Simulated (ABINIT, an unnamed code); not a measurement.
**KI (Cmcm): G0W0 on several meshes in ABINIT**

Wanted: mesh dependence and cost of G0W0 for KI (Cmcm).

Program: ABINIT 10.8.3. Level of theory: LDA and many-body steps on it, plane waves. Results are calculated unless marked as measured.

## Step 1: Starting point

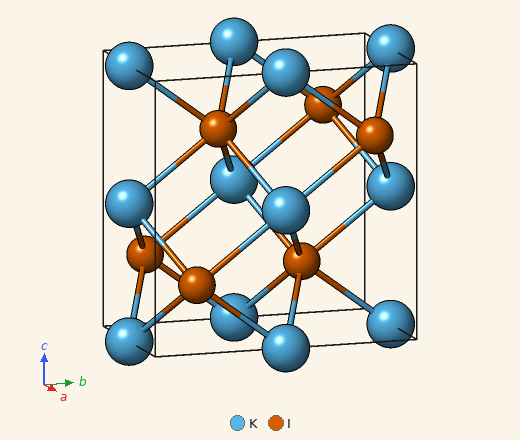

Start, viewed slightly off an axis; potassium blue, iodine orange. This picture shows the conventional cell, with its axes. Some periodic images of atoms are drawn too.

The cell and positions are those that the Materials Project relaxed with its own functionals (PBE, PBE+U or r2SCAN), kept fixed. This is not the form that KI usually takes at ambient conditions. Spin-orbit coupling is left out unless a step names it.

## Step 2: Empty states on the mesh, 3×3×1 mesh, 347 bands

This step: ABINIT 10.8.3; DFT, LDA, plane waves, norm-conserving pseudopotentials.

The sums over transitions need many empty states on a uniform mesh; this step solves for them.

File run.abi:

```
acell 3*1.0 Angstrom
rprim 
  2.512660000000 -4.255227000000 0.000000000000
  2.512660000000 4.255227000000 0.000000000000
  0.000000000000 0.000000000000 8.676589000000
ntypat 2
znucl 19 53
natom 4
typat 1 1 2 2
xred 
  0.500000000000 0.500000000000 0.500000000000
  0.500000000000 0.500000000000 0.000000000000
  0.840230000000 0.159770000000 0.250000000000
  0.159770000000 0.840230000000 0.750000000000
pp_dirpath "pseudos"
pseudos "K.upf, I.upf"
ecut 32
ngkpt 3 3 1
nshiftk 1
shiftk 0 0 0
kptopt 1
chksymbreak 0
iscf -2
irdden 1
istwfk *1
nband 347
nbdbuf 30
tolwfr 1e-09
nstep 60
prtvol 0
indata_prefix "in"
outdata_prefix "out"
tmpdata_prefix "tmp"
```

Command:

```
OMP_NUM_THREADS=1 mpirun -n 4 abinit run.abi > log
```

Numbers of over 12 decimals in the logs are rounded to 6 here.

The program printed:

```text
.Version 10.8.3 of ABINIT. v10.8.2 released Aug 2026.

 Symmetries : space group Cm c m (# 63); Bravais oC (1-face-center ortho.)
[... echo of the input left out ...]
== DATASET  1 ==================================================================
-   mpi_nproc: 4, omp_nthreads: 1 (-1 if OMP is not activated)

--- !DatasetInfo
iteration_state: {dtset: 1, }
dimensions: {natom: 4, nkpt: 4, mband: 347, nsppol: 1, nspinor: 1, nspden: 1, mpw: 10852, }
cutoff_energies: {ecut:  32.0, pawecutdg:  -1.0, }
[...]
2.80825    2.83060    2.83496    2.83798    2.84030    2.84941    2.85375    2.88516
   2.89121    2.89133    2.90509    2.90813    2.92355    2.92511    2.94231    2.94653
   2.95025    2.95606    2.97348
 prteigrs : prtvol=0 or 1, do not print more k-points.

== END DATASET(S) ==============================================================
================================================================================

 -outvars: echo values of variables after computation  --------
            nband         347
             nkpt           4
          spgroup          63
 [... the other variables as echoed above ...]

 Calculation completed.
```

Elapsed: 4.1 min, on 4 MPI ranks of Arm Neoverse V1, shared host; peak memory 0.66 GiB; 16 min of CPU time.

Numbers from this step:

| Item | Value |
| --- | --- |
| gap | 3.387 eV |
| k of the valence top | 0, 0, 0 |
| k of the conduction bottom | 0, 0, 0 |
| least direct gap | 3.387 eV |
| k points computed | 4 |
| lowest point of the top converged band, above the valence top | 75.0553 eV |

On this mesh the gap is 3.387 eV.

The density comes from a self-consistent run that is not shown.

## Step 3: Screening, 3×3×1 mesh, 138 bands, screening to 114.3 eV

The RPA dielectric matrix is built and inverted for each q.

This step: RPA screening on LDA, plane waves, norm-conserving pseudopotentials.

run.abi, as its differences from that of step 2:

```diff
@@ -22,10 +22,11 @@
 chksymbreak 0
-iscf -2
-irdden 1
 istwfk *1
-nband 347
-nbdbuf 30
-tolwfr 1e-09
-nstep 60
-prtvol 0
+occopt 1
+irdwfk 1
+optdriver 3
+nband 138
+ecuteps 4.2
+inclvkb 2
+awtr 1
+symchi 1
 indata_prefix "in"
```

The program printed:

```text
.Version 10.8.3 of ABINIT. v10.8.2 released Aug 2026.

 Symmetries : space group Cm c m (# 63); Bravais oC (1-face-center ortho.)
[... echo of the input left out ...]
== DATASET  1 ==================================================================
-   mpi_nproc: 4, omp_nthreads: 1 (-1 if OMP is not activated)

--- !DatasetInfo
iteration_state: {dtset: 1, }
dimensions: {natom: 4, nkpt: 4, mband: 138, nsppol: 1, nspinor: 1, nspden: 1, mpw: 10852, }
cutoff_energies: {ecut:  32.0, pawecutdg:  -1.0, }
electrons: {nelect:   3.20000000E+01, charge:   0.00000000E+00, occopt:   1.00000000E+00, tsmear:   1.00000000E-02, }

 SCREENING: Calculation of the susceptibility and dielectric matrices

 Based on a program developped by R.W. Godby, V. Olevano, G. Onida, and L. Reining.
 Incorporated in ABINIT by V. Olevano, G.-M. Rignanese, and M. Torrent.
.Using double precision arithmetic ; gwpc =  8

[... cell and pseudopotentials left out ...]
--------------------------------------------------------------------------------

 ==== K-mesh for the wavefunctions ====
 Number of points in the irreducible wedge :     4
[... list of points left out ...]
 Together with  8 symmetry operations and time-reversal symmetry
 yields     9 points in the full Brillouin Zone.

 ==== Q-mesh for the screening function ====
 Number of points in the irreducible wedge :     4
[... list of points left out ...]
 Together with  8 symmetry operations and time-reversal symmetry
 yields     9 points in the full Brillouin Zone.

 setmesh: FFT mesh size selected  =    30x   30x   60
          total number of points  =        54000

 vcoul_init : cutoff-mode = AUXILIARY_FUNCTION
 q-points for optical limit:   1
     1)      0.000010    0.000020    0.000030

- screening: taking advantage of time-reversal symmetry
- Maximum band index for partially occupied states nbvw = 16
- Remaining bands to be divided among processors   nbcw = 122
- Number of bands treated by each node ~30

 Number of electrons calculated from density =   32.0000; Expected =   32.0000
 average of density, n =  0.025557
 r_s =    2.1060
 omega_plasma =   15.4211 [eV]

 calculating chi0 at frequencies [eV] :
  1    0.000000E+00    0.000000E+00
  2    0.000000E+00    1.542107E+01

--------------------------------------------------------------------------------
  q-point number  1        q = ( 0.000000, 0.000000, 0.000000) [r.l.u.]
--------------------------------------------------------------------------------
[... chi0 elements left out ...]
 For q-point:  0.000010 0.000020 0.000030
  dielectric constant =   2.9171
  dielectric constant without local fields =   3.5519

  Average fulfillment of the sum rule on Im[epsilon] for q-point    1 :     74.15  [%]
[... wings left out ...]
  q-point number  2        q = ( 0.333333, 0.000000, 0.000000) [r.l.u.]
--------------------------------------------------------------------------------
[... chi0 elements left out ...]
  Average fulfillment of the sum rule on Im[epsilon] for q-point    2 :     78.24  [%]

 [... 2 further q-points ...]
```

Wall time 33 s (4 MPI ranks); peak memory 1.2 GiB.

Numbers from this step:

| Property | Result |
| --- | --- |
| ε∞ with local fields, on this mesh, along the program's q direction | 2.917 |
| the same without local fields | 3.552 |
| plasma frequency | 15.42 eV |
| plane waves in the screening matrix | 533 |

Local fields lower ε∞ by 18 %. On a Γ-centred mesh this coarse the value itself is usually too large, while a short band sum pulls it down.

## Step 4: 3×3×1

The self-energy is evaluated for the states that the input lists, and the levels follow from it, in one-shot runs by the linearised quasiparticle equation.

This step: G0W0 on LDA, plane waves, norm-conserving pseudopotentials.

run.abi, as its differences from that of step 3:

```diff
@@ -25,8 +25,15 @@
 irdwfk 1
-optdriver 3
+optdriver 4
 nband 138
+gwcalctyp 0
+ecutsigx 32
+symsigma 1
+nkptgw 1
+kptgw 
+  0.0000000000 0.0000000000 0.0000000000
+bdgw 
+  15 18
 ecuteps 4.2
-inclvkb 2
-awtr 1
-symchi 1
+irdscr 1
+ppmodel 1
 indata_prefix "in"
```

The program printed:

```text
.Version 10.8.3 of ABINIT. v10.8.2 released Aug 2026.

 Symmetries : space group Cm c m (# 63); Bravais oC (1-face-center ortho.)
[... echo of the input left out ...]
== DATASET  1 ==================================================================
-   mpi_nproc: 4, omp_nthreads: 1 (-1 if OMP is not activated)

--- !DatasetInfo
iteration_state: {dtset: 1, }
dimensions: {natom: 4, nkpt: 4, mband: 138, nsppol: 1, nspinor: 1, nspden: 1, mpw: 10852, }
cutoff_energies: {ecut:  32.0, pawecutdg:  -1.0, }
electrons: {nelect:   3.20000000E+01, charge:   0.00000000E+00, occopt:   1.00000000E+00, tsmear:   1.00000000E-02, }

 SIGMA: Calculation of the GW corrections

 Based on a program developped by R.W. Godby, V. Olevano, G. Onida, and L. Reining.
 Incorporated in ABINIT by V. Olevano, G.-M. Rignanese, and M. Torrent.
.Using double precision arithmetic ; gwpc =  8

[... cell and pseudopotentials left out ...]
--------------------------------------------------------------------------------

 ==== K-mesh for the wavefunctions ====
 Number of points in the irreducible wedge :     4
[... list of points left out ...]
 Together with  8 symmetry operations and time-reversal symmetry
 yields     9 points in the full Brillouin Zone.

 ==== Q-mesh for screening function ====
 Number of points in the irreducible wedge :     4
[... list of points left out ...]
 Together with  8 symmetry operations and time-reversal symmetry
 yields     9 points in the full Brillouin Zone.

 vcoul_init : cutoff-mode = AUXILIARY_FUNCTION
 q-points for optical limit:   1
     1)      0.000010    0.000020    0.000030
 setmesh: FFT mesh size selected  =    45x   45x   90
          total number of points  =       182250

 Number of electrons calculated from density =   32.0000; Expected =   32.0000
 average of density, n =  0.025557
 r_s =    2.1060
 omega_plasma =   15.4211 [eV]

 === KS Band Gaps ===
  >>>> For spin  1
   Minimum direct gap =   3.3866 [eV], located at k-point      :   0.0000  0.0000  0.0000
   Fundamental gap    =   3.3866 [eV], Top of valence bands at :   0.0000  0.0000  0.0000
                                       Bottom of conduction at :   0.0000  0.0000  0.0000
 SIGMA fundamental parameters:
 PLASMON POLE MODEL  1
 number of plane-waves for SigmaX                10785
 number of plane-waves for SigmaC and W            533
 number of plane-waves for wavefunctions         10785
 number of bands                                   138
 number of independent spin polarizations            1
 number of spinorial components                      1
 number of k-points in IBZ                           4
 number of q-points in IBZ                           4
 number of symmetry operations                       8
 number of k-points in BZ                            9
 number of q-points in BZ                            9
 number of frequencies for dSigma/dE                 9
 frequency step for dSigma/dE [eV]                0.25
 number of omega for Sigma on real axis              0
 max omega for Sigma on real axis  [eV]           0.00
 zcut for avoiding poles [eV]                     0.10

 EPSILON^-1 parameters (SCR file):
 dimension of the eps^-1 matrix on file            533
 dimension of the eps^-1 matrix used               533
 number of plane-waves for wavefunctions         10785
 number of bands                                   138
 number of q-points in IBZ                           4
 number of frequencies                               2
 number of real frequencies                          1
 number of imag frequencies                          1

 matrix elements of self-energy operator (all in [eV])

 Perturbative Calculation

--- !SelfEnergy_ee
iteration_state: {dtset: 1, }
kpoint     : [   0.000,    0.000,    0.000, ]
spin       : 1
KS_gap     :    3.387
QP_gap     :    5.562
Delta_QP_KS:    2.175
data: !SigmaeeData |
     Band     E0 <VxcDFT>   SigX SigC(E0)      Z dSigC/dE  Sig(E)    E-E0       E
       15  -0.300 -11.028 -14.079   1.636   0.805  -0.243 -12.167  -1.139  -1.439
       16  -0.235 -11.039 -14.083   1.635   0.805  -0.242 -12.173  -1.134  -1.369
       17   3.152  -6.784  -2.828  -2.723   0.844  -0.184  -5.743   1.041   4.193
       18   4.942  -6.642  -2.781  -2.722   0.841  -0.190  -5.685   0.957   5.899

== END DATASET(S) ==============================================================
================================================================================

 -outvars: echo values of variables after computation  --------
           etotal      0.0000000000E+00
            nband         138
             nkpt           4
          spgroup          63
 [... the other variables as echoed above ...]

 Calculation completed.
```

The job ended after 11 s (4 MPI ranks; peak memory 1.1 GiB; 44 s of CPU time).

Numbers from this step:

* G0W0 gap on the points computed: 5.562 eV
* starting gap on the mesh: 3.387 eV
* k of the valence top: 0, 0, 0
* k of the conduction bottom: 0, 0, 0
* Z at the valence top: 0.805
* Z at the conduction bottom: 0.844
* least direct G0W0 gap on the computed points: 5.562 eV

The gap on the mesh goes from 3.39 eV to 5.56 eV, a correction of +2.18 eV.

## Step 5: Empty states on the mesh, 3×3×2 mesh, 150 bands

This step: DFT, LDA, plane waves, norm-conserving pseudopotentials.

run.abi, as its differences from that of step 4:

```diff
@@ -17,3 +17,3 @@
 ecut 32
-ngkpt 3 3 1
+ngkpt 3 3 2
 nshiftk 1
@@ -22,18 +22,10 @@
 chksymbreak 0
+iscf -2
+irdden 1
 istwfk *1
-occopt 1
-irdwfk 1
-optdriver 4
-nband 138
-gwcalctyp 0
-ecutsigx 32
-symsigma 1
-nkptgw 1
-kptgw 
-  0.0000000000 0.0000000000 0.0000000000
-bdgw 
-  15 18
-ecuteps 4.2
-irdscr 1
-ppmodel 1
+nband 150
+nbdbuf 12
+tolwfr 1e-09
+nstep 60
+prtvol 0
 indata_prefix "in"
```

The program printed:

```text
.Version 10.8.3 of ABINIT. v10.8.2 released Aug 2026.

 Symmetries : space group Cm c m (# 63); Bravais oC (1-face-center ortho.)
[... echo of the input left out ...]
== DATASET  1 ==================================================================
-   mpi_nproc: 4, omp_nthreads: 1 (-1 if OMP is not activated)

--- !DatasetInfo
iteration_state: {dtset: 1, }
dimensions: {natom: 4, nkpt: 8, mband: 150, nsppol: 1, nspinor: 1, nspden: 1, mpw: 10852, }
cutoff_energies: {ecut:  32.0, pawecutdg:  -1.0, }
[...]
1.36322    1.37123    1.38207    1.38621    1.38750    1.39903    1.40238    1.40665
   1.41844    1.46557    1.46965    1.48083    1.51034    1.52533    1.52798    1.54982
   1.55705    1.56345    1.56391    1.57267    1.57484    1.58676
 prteigrs : prtvol=0 or 1, do not print more k-points.

== END DATASET(S) ==============================================================
================================================================================

 -outvars: echo values of variables after computation  --------
            nband         150
             nkpt           8
          spgroup          63
 [... the other variables as echoed above ...]

 Calculation completed.
```

The job ended after 2.1 min (4 MPI ranks; peak memory 0.59 GiB).

Numbers from this step:

* gap: 3.387 eV
* k of the valence top: 0, 0, 0
* k of the conduction bottom: 0, 0, 0
* least direct gap: 3.387 eV
* k points computed: 8
* lowest point of the top converged band, above the valence top: 40.12 eV

On this mesh the gap is 3.387 eV.

(Continued in part 2 of 2.)

[Paths, hosts, dates, memory and timing lines, banners, echoed tables and standing remarks are left out of the program output.]

[Logs are printed without paths, hosts, clocks, repeated set-up lines and the standing remarks that a program may print on its own settings, such as how far it seeks lower states.]

[Runs of the session that timed out or met a known fault of the program may be left out.]

[Hosts, paths, dates, database ids (printed as entryN), source tags and the programs' standing remarks are cut or masked in the printed files.]

[G0W0 gaps are taken among the corrected bands and points alone; a level outside them can change the order at an edge.]

[Where the unnamed code stands beside ABINIT at settings called matched, ABINIT's density can come from a denser mesh and the files from another edition; pairs whose starting gaps differed by over 0.03 eV were left out, so agreement reads better than it is.]
